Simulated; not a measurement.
C$_{2}$H$_{3}$ClSi: single-point calculation

The run: single-point calculation of C$_{2}$H$_{3}$ClSi. Method and program: RKS r2SCAN-D4/def2-TZVPP.

The geometry comes from this level: PBE0-D4/def2-TZVP.

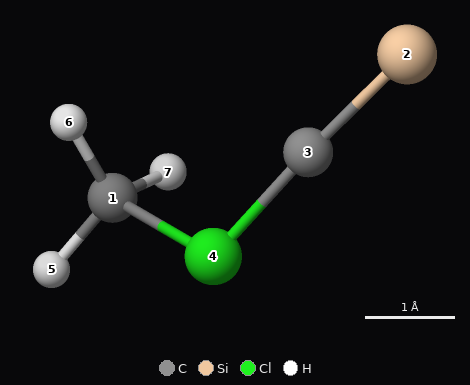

**Figure 1.** The structure as given in the input (ball-and-stick view, seen at a tilt; atoms are numbered from 1 in the order of the input). Bond lengths as drawn: C–Cl 1.64 to 1.82 Å, C–H 1.09 Å and C–Si 1.64 Å.

## The input
```yaml
crystal:
  periodic: [false, false, false]
  atoms:
    - {symbol: C, position_ang: [-0.441805, 0.971641, -0.312022]}
    - {symbol: Si, position_ang: [1.825075, -2.397875, 1.040236]}
    - {symbol: C, position_ang: [0.548068, -1.557216, 0.441311]}
    - {symbol: Cl, position_ang: [-0.783976, -0.811523, -0.163380]}
    - {symbol: H, position_ang: [-1.346529, 1.424900, -0.715616]}
    - {symbol: H, position_ang: [-0.209520, 1.314295, 0.692827]}
    - {symbol: H, position_ang: [0.408687, 1.055780, -0.983345]}
basis:
  gaussian: {orbitals: def2-TZVPP}
hamiltonian: {xc: r2scan, dispersion: d4}
```

Machine: 2 threads of Arm Neoverse V1, 95 GiB of memory available, shared host.

Launch command:
```bash
dft run in.yaml --threads 2 --pin off --events-out ev --progress --plain --max-ram 4352MiB
```

## The program's output
```
Functional definition: r2SCAN
  name "r2SCAN"
  cite "Furness, Kaplan, Ning, Perdew & Sun, J. Phys. Chem. Lett. 11, 8208 (2020) doi:10.1021/acs.jpclett.0c02405"
  cite "Furness, Kaplan, Ning, Perdew & Sun, J. Phys. Chem. Lett. 11, 9248 (2020) doi:10.1021/acs.jpclett.0c03077"
  parent r2scan
  parameter k0 = 0.174
  parameter k1 = 0.065
  parameter a1 = 4.9479
  exchange = r2scan_x(k0 = k0, k1 = k1, a1 = a1)
  correlation = r2scan_c
1119 factors; their error is unknown
mean field evaluation 1: about -22501.7141 eV, gradient 7.9e1 eV
mean field evaluation 2: about -22444.4402 eV, gradient 1.4e2 eV
mean field evaluation 4: about -22515.8536 eV, gradient 1.5e1 eV
mean field evaluation 8: about -22516.4447 eV, gradient 2.1e-1 eV
mean field evaluation 16: about -22516.4126 eV, gradient 5.0e-4 eV
mean field -22516.41259181 eV, -827.4629005764 hartree, gradient 4.8e-5 eV, S^2 0.000000; 0 other end points of the search recorded, 0 dependent functions left out
reference -22516.41260222 eV, -827.4629009589 hartree; 23, 23 occupied and 165, 165 virtual orbitals, 1119 factors
Total energy: -22516.45206792 eV, -827.4643512967 hartree
```

## Key numbers

| quantity | value |
| --- | --- |
| outcome | converged |
| total energy | −22516.4521 eV |
| mean-field energy | −22516.4126 eV |
| dispersion energy | −0.0395 eV |
| SCF solution under orbital rotations | stable |
| wall time | 5.5 s (CPU time 10 s) |
| peak memory | 0.23 GiB |
